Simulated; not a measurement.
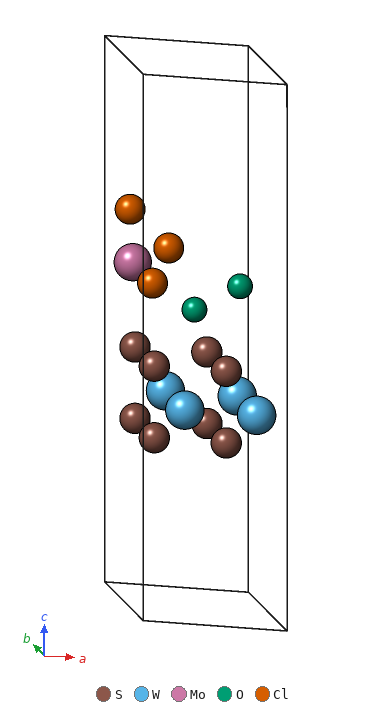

This spheres-only model is shown from the side at a slight tilt. The simulation cell is drawn as a box.

MoW4S8Cl2O2, a = 6.31 Å, b = 6.31 Å, c = 24.07 Å, α = 90.00°, β = 90.00°, γ = 120.00°.

Electronic-structure method: DFT PBE+D3(BJ), scalar-relativistic, plane waves, PAW. Parameters: plane-wave cutoff 420 eV, k-points on a 3×3×1 grid, Gaussian smearing of 0.05 eV, no spin polarisation.

What is the electronic character?

Answer. A semiconductor at this level, with a gap of 0.86 eV on the k-mesh (the true edges may lie between mesh points, so the gap can be somewhat smaller).

The structure comes from a structure as deposited in the Crystallography Open Database, from which a slab was cut and an adsorbate added. The atoms were relaxed in a fixed cell with DFT PBE+D3(BJ), scalar-relativistic, plane waves, PAW, but for four held in place.

Cost: the PBE+D3(BJ) relaxation behind this (17 atoms in its input) took 6 min of wall time on 4 threads of Arm Neoverse V1, with a peak memory of 1.9 GiB. The host was shared, and the program was a development build.
